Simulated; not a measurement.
Single-point calculation, with input and output: CHN

System: CHN.
Method: RKS B97M-V/def2-TZVPPD.

The geometry comes from this level: PBE0-D4/def2-TZVP.

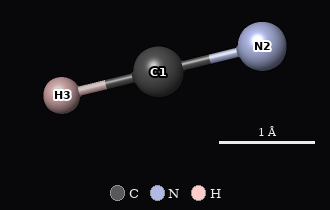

*The structure (ball-and-stick view, seen at an oblique angle; atoms are numbered from 1 in the order of the input).*

Bond lengths as drawn: C–H 1.07 Å and C–N 1.15 Å.

**Input**
```yaml
crystal:
  periodic: [false, false, false]
  atoms:
    - {symbol: C, position_ang: [-0.194456, 0.228813, -2.923888]}
    - {symbol: N, position_ang: [-0.259612, 0.309170, -4.064825]}
    - {symbol: H, position_ang: [-0.133633, 0.153777, -1.859556]}
basis:
  gaussian: {orbitals: "def2-TZVPPD.json"}
hamiltonian: {xc: {name: B97M-V}}
```

Run on 4 threads of Arm Neoverse V1, 23 GiB of memory available, shared host.

Launched with:
```bash
dft run in.yaml --threads 4 --pin off --events-out ev --progress --plain --max-ram 9574MiB
```

**Output**
```
Functional definition: B97M-V
  name "B97M-V"
  cite "Mardirossian & Head-Gordon, J. Chem. Phys. 142, 074111 (2015) doi:10.1063/1.4907719"
  cite "Becke, J. Chem. Phys. 107, 8554 (1997) doi:10.1063/1.475007"
  cite "Vydrov & Van Voorhis, J. Chem. Phys. 133, 244103 (2010) doi:10.1063/1.3521275"
  # Of w^i u^j: cxij and so on, Table III.
  parameter cx00 = 1.000
  parameter cx01 = 1.308
  parameter cx02 = 1.901
  parameter cx10 = 0.416
  parameter cx11 = 3.070
  parameter css00 = 1.000
  parameter css02 = -1.855
  parameter css10 = -5.668
  parameter css32 = -20.497
  parameter css42 = -20.364
  parameter cos00 = 1.000
  parameter cos01 = 1.573
  parameter cos03 = -6.298
  parameter cos10 = 2.535
  parameter cos32 = -6.427
  parameter b = 6.0
  parameter c = 0.01
  gx(w, u) = cx00 + cx01*u + cx02*u^2 + (cx10 + cx11*u)*w
  gss(w, u) = css00 + css02*u^2 + css10*w + (css32*w^3 + css42*w^4)*u^2
  gos(w, u) = cos00 + cos01*u + cos03*u^3 + cos10*w + cos32*w^3*u^2
  exchange = spin_sum(e_x_unif_s*gx(b97_w, b97_u_x))
  correlation = spin_sum(e_c_pw_mod_same_spin*gss(b97_w, b97_u_same))
      + integral(e_c_pw_mod_opposite_spin*gos(b97_w_opposite, b97_u_opposite)) + vv10(b, c)
412 factors; their error is unknown
mean field evaluation 1: about -2539.1830 eV, gradient 4.2e1 eV
mean field evaluation 2: about -2528.9122 eV, gradient 7.6e1 eV
mean field evaluation 4: about -2542.9339 eV, gradient 2.5e0 eV
mean field evaluation 8: about -2542.9422 eV, gradient 3.4e-2 eV
mean field -2542.94222637 eV, -93.4514031509 hartree, gradient 1.0e-5 eV, S^2 0.000000; 0 other end points of the search recorded, 0 dependent functions left out
reference -2542.94226639 eV, -93.4514046217 hartree; 7, 7 occupied and 84, 84 virtual orbitals, 412 factors
Total energy: -2542.94226639 eV, -93.4514046217 hartree
```

**Summary**

- outcome: converged
- total energy: −2542.9423 eV
- SCF solution under orbital rotations: stable
- wall time: 0.9 s (CPU time 2.8 s)
- peak memory: 0.49 GiB
